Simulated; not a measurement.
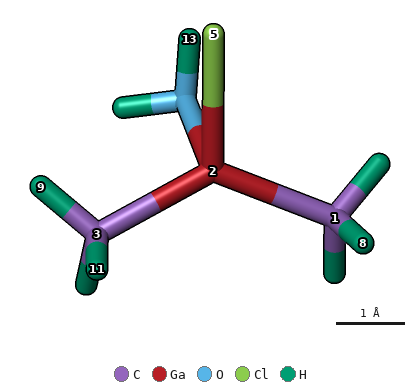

Figure 1. The structure as given in the input (stick view, seen at a tilt; atoms are numbered from 1 in the order of the input). Sticks mark near contacts. Bond lengths as drawn: Cl–Ga 2.23 Å, C–Ga 1.96 to 1.97 Å, C–H 1.09 Å, Ga–O 2.18 Å and H–O 0.96 to 0.97 Å.

## Molecular dynamics, with input and output: C₂H₈ClGaO (part 1 of 3)

- system: C₂H₈ClGaO, SMILES [CH3][Ga-]([CH3])([OH2+])[Cl]
- method: RKS r2SCAN/6-31G*

The geometry comes from this level: PBE0-D4/def2-TZVP. Figures and captions count atoms from 1; the log counts them from 0 in places.

Input file
```yaml
crystal:
  periodic: [false, false, false]
  atoms:
    - {symbol: C, position_ang: [-1.803165, 0.255109, -0.859142]}
    - {symbol: Ga, position_ang: [0.083624, 0.004901, -0.397903]}
    - {symbol: C, position_ang: [1.019910, -1.545793, 0.367174]}
    - {symbol: O, position_ang: [0.356077, 1.440590, 1.223642]}
    - {symbol: Cl, position_ang: [1.440567, 1.313045, -1.597827]}
    - {symbol: H, position_ang: [-2.458056, -0.144980, -0.082148]}
    - {symbol: H, position_ang: [-2.022859, 1.315279, -0.993820]}
    - {symbol: H, position_ang: [-2.033680, -0.258667, -1.795323]}
    - {symbol: H, position_ang: [2.049860, -1.294104, 0.628068]}
    - {symbol: H, position_ang: [0.509062, -1.926593, 1.255316]}
    - {symbol: H, position_ang: [1.056004, -2.357414, -0.363413]}
    - {symbol: H, position_ang: [0.931208, 1.092656, 1.913654]}
    - {symbol: H, position_ang: [0.892047, 2.071172, 0.716623]}
basis:
  gaussian: {orbitals: "6-31G*"}
hamiltonian: {xc: {name: r2SCAN}}
md: {timestep: 0.5 fs, n_steps: 50, ensemble: nve, temperature: 500, initial_velocities: maxwell_boltzmann, seed: 576}
```

Command:
```bash
dft run in.yaml --threads 4 --pin off --events-out ev --progress --plain --max-ram 11315MiB
```

Log
```
Functional definition: r2SCAN
  name "r2SCAN"
  cite "Furness, Kaplan, Ning, Perdew & Sun, J. Phys. Chem. Lett. 11, 8208 (2020) doi:10.1021/acs.jpclett.0c02405"
  cite "Furness, Kaplan, Ning, Perdew & Sun, J. Phys. Chem. Lett. 11, 9248 (2020) doi:10.1021/acs.jpclett.0c03077"
  parent r2scan
  parameter k0 = 0.174
  parameter k1 = 0.065
  parameter a1 = 4.9479
  exchange = r2scan_x(k0 = k0, k1 = k1, a1 = a1)
  correlation = r2scan_c
1452 factors; their error is unknown
mean field evaluation 1: about -69129.9191 eV, gradient 8.0e1 eV
mean field evaluation 2: about -69118.0503 eV, gradient 1.1e2 eV
mean field evaluation 4: about -69142.9038 eV, gradient 3.7e0 eV
mean field evaluation 8: about -69142.9325 eV, gradient 1.1e-1 eV
mean field evaluation 16: about -69142.8794 eV, gradient 1.6e-4 eV
mean field -69142.87938002 eV, -2540.9539504886 hartree, gradient 1.8e-5 eV, S^2 0.000000; 0 other end points of the search recorded, 0 dependent functions left out
the calculation of the forces begins
reference -69142.87939461 eV, -2540.9539510251 hartree; 38, 38 occupied and 77, 77 virtual orbitals, 1452 factors
md step     0: t =     0.00 fs  T =   500.0 K  F+E_penalty+E_count = -69142.87938002 eV  E_kin = 0.710930 eV  conserved = -69142.16845002 eV  (30 SCF iters)
these checks for a lower state are left out or cut short: starts, cluster_reference, orbital_swaps, neighbouring_geometries, increment
1452 factors; their error is unknown
mean field -69142.86036875 eV, -2540.9532518377 hartree, gradient 8.9e-6 eV, S^2 0.000000; 0 other end points of the search recorded, 0 dependent functions left out
the calculation of the forces begins
reference -69142.86038335 eV, -2540.9532523741 hartree; 38, 38 occupied and 77, 77 virtual orbitals, 1452 factors
md step     1: t =     0.50 fs  T =   487.2 K  F+E_penalty+E_count = -69142.86036875 eV  E_kin = 0.692783 eV  conserved = -69142.16758579 eV  (32 SCF iters)
[... from here on the SCF iterations and repeated set-up lines of each step are left out, up to the last step ...]
md step     2: t =     1.00 fs  T =   445.3 K  F+E_penalty+E_count = -69142.79903822 eV  E_kin = 0.633089 eV  conserved = -69142.16594937 eV  (30 SCF iters)
md step     3: t =     1.50 fs  T =   390.6 K  F+E_penalty+E_count = -69142.71966163 eV  E_kin = 0.555396 eV  conserved = -69142.16426565 eV  (30 SCF iters)
md step     4: t =     2.00 fs  T =   341.2 K  F+E_penalty+E_count = -69142.64818947 eV  E_kin = 0.485166 eV  conserved = -69142.16302320 eV  (31 SCF iters)
md step     5: t =     2.50 fs  T =   310.6 K  F+E_penalty+E_count = -69142.60415562 eV  E_kin = 0.441670 eV  conserved = -69142.16248527 eV  (31 SCF iters)
md step     6: t =     3.00 fs  T =   304.9 K  F+E_penalty+E_count = -69142.59619133 eV  E_kin = 0.433484 eV  conserved = -69142.16270730 eV  (31 SCF iters)
md step     7: t =     3.50 fs  T =   321.7 K  F+E_penalty+E_count = -69142.62093848 eV  E_kin = 0.457364 eV  conserved = -69142.16357408 eV  (33 SCF iters)
md step     8: t =     4.00 fs  T =   351.6 K  F+E_penalty+E_count = -69142.66480167 eV  E_kin = 0.499937 eV  conserved = -69142.16486430 eV  (32 SCF iters)
md step     9: t =     4.50 fs  T =   380.7 K  F+E_penalty+E_count = -69142.70760100 eV  E_kin = 0.541319 eV  conserved = -69142.16628161 eV  (31 SCF iters)
md step    10: t =     5.00 fs  T =   394.1 K  F+E_penalty+E_count = -69142.72771534 eV  E_kin = 0.560337 eV  conserved = -69142.16737826 eV  (32 SCF iters)
md step    11: t =     5.50 fs  T =   381.2 K  F+E_penalty+E_count = -69142.70957345 eV  E_kin = 0.542079 eV  conserved = -69142.16749453 eV  (32 SCF iters)
md step    12: t =     6.00 fs  T =   343.0 K  F+E_penalty+E_count = -69142.65372112 eV  E_kin = 0.487654 eV  conserved = -69142.16606739 eV  (32 SCF iters)
md step    13: t =     6.50 fs  T =   295.8 K  F+E_penalty+E_count = -69142.58409164 eV  E_kin = 0.420590 eV  conserved = -69142.16350181 eV  (30 SCF iters)
md step    14: t =     7.00 fs  T =   266.3 K  F+E_penalty+E_count = -69142.54024896 eV  E_kin = 0.378652 eV  conserved = -69142.16159725 eV  (31 SCF iters)
md step    15: t =     7.50 fs  T =   273.4 K  F+E_penalty+E_count = -69142.55066473 eV  E_kin = 0.388676 eV  conserved = -69142.16198830 eV  (31 SCF iters)
md step    16: t =     8.00 fs  T =   313.4 K  F+E_penalty+E_count = -69142.60969062 eV  E_kin = 0.445543 eV  conserved = -69142.16414722 eV  (31 SCF iters)
md step    17: t =     8.50 fs  T =   364.7 K  F+E_penalty+E_count = -69142.68470456 eV  E_kin = 0.518515 eV  conserved = -69142.16618928 eV  (31 SCF iters)
md step    18: t =     9.00 fs  T =   405.1 K  F+E_penalty+E_count = -69142.74299864 eV  E_kin = 0.575951 eV  conserved = -69142.16704771 eV  (31 SCF iters)
md step    19: t =     9.50 fs  T =   423.3 K  F+E_penalty+E_count = -69142.76874848 eV  E_kin = 0.601857 eV  conserved = -69142.16689197 eV  (31 SCF iters)
md step    20: t =    10.00 fs  T =   419.1 K  F+E_penalty+E_count = -69142.76222079 eV  E_kin = 0.595958 eV  conserved = -69142.16626245 eV  (31 SCF iters)
md step    21: t =    10.50 fs  T =   398.6 K  F+E_penalty+E_count = -69142.73225284 eV  E_kin = 0.566754 eV  conserved = -69142.16549886 eV  (32 SCF iters)
md step    22: t =    11.00 fs  T =   370.0 K  F+E_penalty+E_count = -69142.69076638 eV  E_kin = 0.526048 eV  conserved = -69142.16471791 eV  (32 SCF iters)
md step    23: t =    11.50 fs  T =   342.1 K  F+E_penalty+E_count = -69142.65037502 eV  E_kin = 0.486388 eV  conserved = -69142.16398705 eV  (33 SCF iters)
md step    24: t =    12.00 fs  T =   323.1 K  F+E_penalty+E_count = -69142.62285064 eV  E_kin = 0.459399 eV  conserved = -69142.16345208 eV  (31 SCF iters)
md step    25: t =    12.50 fs  T =   318.8 K  F+E_penalty+E_count = -69142.61660992 eV  E_kin = 0.453259 eV  conserved = -69142.16335065 eV  (32 SCF iters)
md step    26: t =    13.00 fs  T =   330.0 K  F+E_penalty+E_count = -69142.63307782 eV  E_kin = 0.469178 eV  conserved = -69142.16389988 eV  (32 SCF iters)
md step    27: t =    13.50 fs  T =   350.7 K  F+E_penalty+E_count = -69142.66367839 eV  E_kin = 0.498586 eV  conserved = -69142.16509246 eV  (32 SCF iters)
md step    28: t =    14.00 fs  T =   368.5 K  F+E_penalty+E_count = -69142.69048427 eV  E_kin = 0.523983 eV  conserved = -69142.16650146 eV  (32 SCF iters)
md step    29: t =    14.50 fs  T =   369.9 K  F+E_penalty+E_count = -69142.69321204 eV  E_kin = 0.525933 eV  conserved = -69142.16727949 eV  (31 SCF iters)
md step    30: t =    15.00 fs  T =   348.4 K  F+E_penalty+E_count = -69142.66201965 eV  E_kin = 0.495403 eV  conserved = -69142.16661642 eV  (31 SCF iters)
md step    31: t =    15.50 fs  T =   312.2 K  F+E_penalty+E_count = -69142.60864277 eV  E_kin = 0.443959 eV  conserved = -69142.16468425 eV  (31 SCF iters)
md step    32: t =    16.00 fs  T =   281.0 K  F+E_penalty+E_count = -69142.56253755 eV  E_kin = 0.399503 eV  conserved = -69142.16303501 eV  (31 SCF iters)
md step    33: t =    16.50 fs  T =   270.8 K  F+E_penalty+E_count = -69142.54811026 eV  E_kin = 0.384972 eV  conserved = -69142.16313822 eV  (30 SCF iters)
md step    34: t =    17.00 fs  T =   281.0 K  F+E_penalty+E_count = -69142.56407823 eV  E_kin = 0.399493 eV  conserved = -69142.16458562 eV  (31 SCF iters)
md step    35: t =    17.50 fs  T =   297.5 K  F+E_penalty+E_count = -69142.58885191 eV  E_kin = 0.423038 eV  conserved = -69142.16581388 eV  (30 SCF iters)
md step    36: t =    18.00 fs  T =   307.1 K  F+E_penalty+E_count = -69142.60263367 eV  E_kin = 0.436620 eV  conserved = -69142.16601369 eV  (31 SCF iters)
md step    37: t =    18.50 fs  T =   305.8 K  F+E_penalty+E_count = -69142.60025723 eV  E_kin = 0.434794 eV  conserved = -69142.16546302 eV  (31 SCF iters)
md step    38: t =    19.00 fs  T =   298.0 K  F+E_penalty+E_count = -69142.58840172 eV  E_kin = 0.423666 eV  conserved = -69142.16473568 eV  (30 SCF iters)
md step    39: t =    19.50 fs  T =   290.6 K  F+E_penalty+E_count = -69142.57739244 eV  E_kin = 0.413205 eV  conserved = -69142.16418716 eV  (32 SCF iters)
md step    40: t =    20.00 fs  T =   289.4 K  F+E_penalty+E_count = -69142.57548919 eV  E_kin = 0.411557 eV  conserved = -69142.16393252 eV  (31 SCF iters)
md step    41: t =    20.50 fs  T =   297.3 K  F+E_penalty+E_count = -69142.58669747 eV  E_kin = 0.422730 eV  conserved = -69142.16396728 eV  (32 SCF iters)
md step    42: t =    21.00 fs  T =   313.9 K  F+E_penalty+E_count = -69142.61056852 eV  E_kin = 0.446320 eV  conserved = -69142.16424824 eV  (32 SCF iters)
md step    43: t =    21.50 fs  T =   336.2 K  F+E_penalty+E_count = -69142.64276524 eV  E_kin = 0.478040 eV  conserved = -69142.16472501 eV  (31 SCF iters)
md step    44: t =    22.00 fs  T =   359.1 K  F+E_penalty+E_count = -69142.67587329 eV  E_kin = 0.510529 eV  conserved = -69142.16534395 eV  (33 SCF iters)
md step    45: t =    22.50 fs  T =   375.8 K  F+E_penalty+E_count = -69142.70041340 eV  E_kin = 0.534401 eV  conserved = -69142.16601218 eV  (31 SCF iters)
md step    46: t =    23.00 fs  T =   379.8 K  F+E_penalty+E_count = -69142.70659927 eV  E_kin = 0.540086 eV  conserved = -69142.16651351 eV  (30 SCF iters)
md step    47: t =    23.50 fs  T =   366.8 K  F+E_penalty+E_count = -69142.68798257 eV  E_kin = 0.521528 eV  conserved = -69142.16645440 eV  (31 SCF iters)
md step    48: t =    24.00 fs  T =   338.9 K  F+E_penalty+E_count = -69142.64732118 eV  E_kin = 0.481827 eV  conserved = -69142.16549434 eV  (32 SCF iters)
md step    49: t =    24.50 fs  T =   307.2 K  F+E_penalty+E_count = -69142.60077868 eV  E_kin = 0.436824 eV  conserved = -69142.16395495 eV  (31 SCF iters)
these checks for a lower state are left out or cut short: starts, cluster_reference, orbital_swaps, neighbouring_geometries, increment
1452 factors; their error is unknown
mean field -69142.57203345 eV, -2540.9426557107 hartree, gradient 8.1e-6 eV, S^2 0.000000; 0 other end points of the search recorded, 0 dependent functions left out
the calculation of the forces begins
reference -69142.57204803 eV, -2540.9426562465 hartree; 38, 38 occupied and 77, 77 virtual orbitals, 1452 factors
1452 factors; their error is unknown
mean field evaluation 416: about -69142.3250 eV, gradient 1.4e1 eV
mean field -69142.57203345 eV, -2540.9426557107 hartree, gradient 8.8e-6 eV, S^2 0.000000; 1 other end points of the search recorded, 0 dependent functions left out
the calculation of the forces begins
reference -69142.57204803 eV, -2540.9426562465 hartree; 38, 38 occupied and 77, 77 virtual orbitals, 1452 factors
md step    50: t =    25.00 fs  T =   287.6 K  F+E_penalty+E_count = -69142.57203345 eV  E_kin = 0.408991 eV  conserved = -69142.16304245 eV  (30 SCF iters)
```

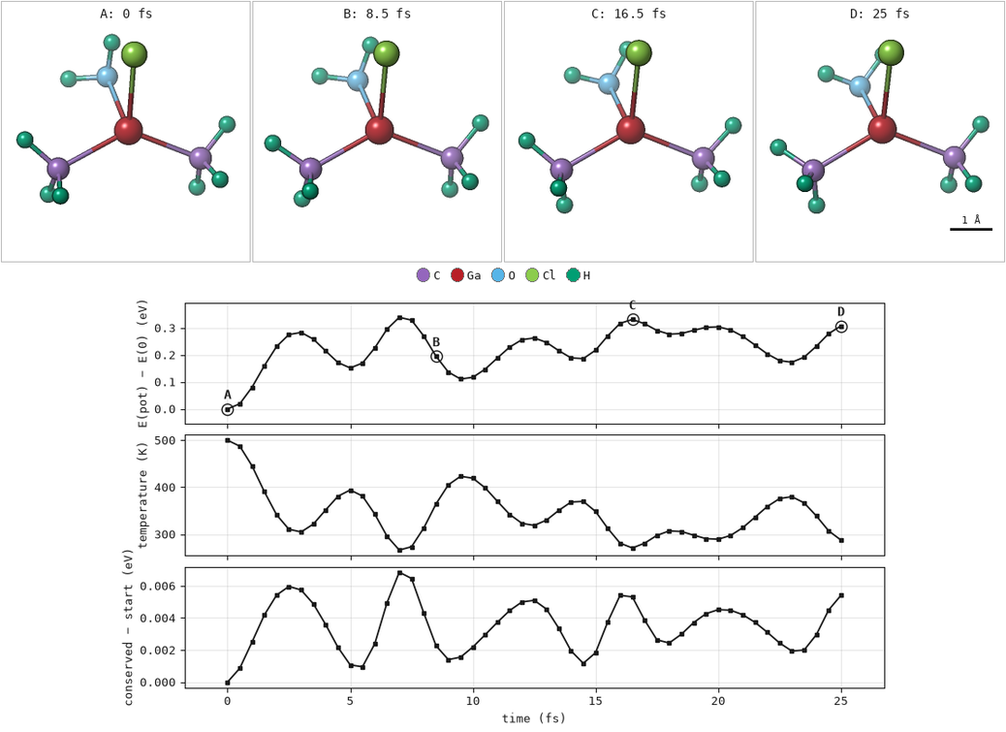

Figure 2. Frames of the molecular dynamics (ball-and-stick, seen at a tilt) above the curves, on which the letters mark them. The trajectory kept here has 51 frames over 25 fs. The temperature starts at 500 K, ranges from 266 to 500 K and averages 322 K over the second half. The potential energy ends 0.307 eV above its first value. The conserved quantity stays within 0.0069 eV. After an unweighted best fit of the last frame on the first, the root-mean-square displacement is 0.34 Å, and H13 has moved furthest (0.60 Å).

```
Total energy: -69142.57204803 eV, -2540.9426562465 hartree
Atom 0 at    -1.792099     0.289712    -0.809087 Å, force     0.642323    -1.217502    -0.034705 eV/Å
Atom 1 at     0.119030     0.027617    -0.391490 Å, force    -0.201420    -0.081161    -0.665702 eV/Å
Atom 2 at     0.935328    -1.540468     0.467934 Å, force    -0.686626     0.841671     0.975533 eV/Å
Atom 3 at     0.269377     1.248758     1.309932 Å, force    -3.461455     0.279140    -0.684385 eV/Å
Atom 4 at     1.460128     1.335007    -1.719714 Å, force    -0.320257    -0.352609     0.522156 eV/Å
Atom 5 at    -2.387165    -0.087268     0.011564 Å, force    -0.251851     0.121319     0.651718 eV/Å
Atom 6 at    -1.989039     1.318543    -0.994001 Å, force    -0.394307     1.038986    -0.224006 eV/Å
Atom 7 at    -2.127422    -0.315423    -1.654384 Å, force     0.205236     0.132580    -0.373643 eV/Å
Atom 8 at     1.679081    -1.261735     1.217611 Å, force     0.416519     0.127846    -0.113319 eV/Å
Atom 9 at     0.148100    -2.027279     1.069983 Å, force     0.051139    -0.200135    -0.463604 eV/Å
Atom 10 at     1.375077    -2.194599    -0.248607 Å, force     0.359923    -0.817829    -0.521512 eV/Å
Atom 11 at     1.142514     1.128698     1.538641 Å, force     3.689801    -0.425558     1.098106 eV/Å
Atom 12 at     0.197596     2.161762     1.014542 Å, force    -0.049025     0.553251    -0.166637 eV/Å
Dipole moment:    -0.152751     0.107673     0.840393 e Å
```

Trajectory as extended XYZ (Å, eV, eV/Å), 35 of the 51 frames kept, from step=0 to step=50
```
13
Properties=species:S:1:pos:R:3:forces:R:3 step=0 time_fs=0.0 energy=-69142.87938 temperature=500.0
C    -1.8032    0.2551   -0.8591    0.1735  -0.0200   0.0179
Ga    0.0836    0.0049   -0.3979   -0.1398  -0.1259   0.1615
C     1.0199   -1.5458    0.3672   -0.0718   0.1495  -0.0742
O     0.3561    1.4406    1.2236   -0.5616  -0.0867  -0.1014
Cl    1.4406    1.3130   -1.5978    0.1132   0.0786  -0.1243
H    -2.4581   -0.1450   -0.0821   -0.0723  -0.0503   0.1115
H    -2.0229    1.3153   -0.9938   -0.0253   0.1427  -0.0139
H    -2.0337   -0.2587   -1.7953   -0.0210  -0.0626  -0.1210
H     2.0499   -1.2941    0.6281    0.1459   0.0277   0.0332
H     0.5091   -1.9266    1.2553   -0.0733  -0.0395   0.1186
H     1.0560   -2.3574   -0.3634    0.0050  -0.0931  -0.1018
H     0.9312    1.0927    1.9137    0.2908  -0.1683   0.2534
H     0.8920    2.0712    0.7166    0.2368   0.2477  -0.1597
13
Properties=species:S:1:pos:R:3:forces:R:3 step=1 time_fs=0.5 energy=-69142.86037 temperature=487.2
C    -1.8047    0.2576   -0.8573    0.3923  -0.4079  -0.0591
Ga    0.0846    0.0052   -0.3977   -0.1639  -0.0927   0.1840
C     1.0170   -1.5447    0.3680   -0.2006   0.3271   0.2834
O     0.3536    1.4360    1.2240    0.2308  -0.3951   0.6816
Cl    1.4411    1.3137   -1.6005    0.0961   0.0701  -0.1120
H    -2.4592   -0.1490   -0.0921   -0.1744  -0.0699   0.3206
H    -2.0183    1.3063   -0.9948   -0.1366   0.5358  -0.0630
H    -2.0374   -0.2648   -1.7866    0.0107  -0.0441  -0.2097
H     2.0383   -1.3019    0.6487    0.3443   0.1281   0.0096
H     0.5108   -1.9294    1.2599   -0.1321  -0.0368   0.0074
H     1.0633   -2.3429   -0.3598    0.0041  -0.4091  -0.3425
H     0.9500    1.0851    1.9319   -0.4342   0.3155  -0.6927
H     0.8776    2.0831    0.7160    0.1635   0.0790  -0.0075
```

Timing: the run behind this (13 atoms in its input) took 2.5 min of wall time on 4 threads of Arm Neoverse V2. The host was shared with other jobs. The program was a development build.
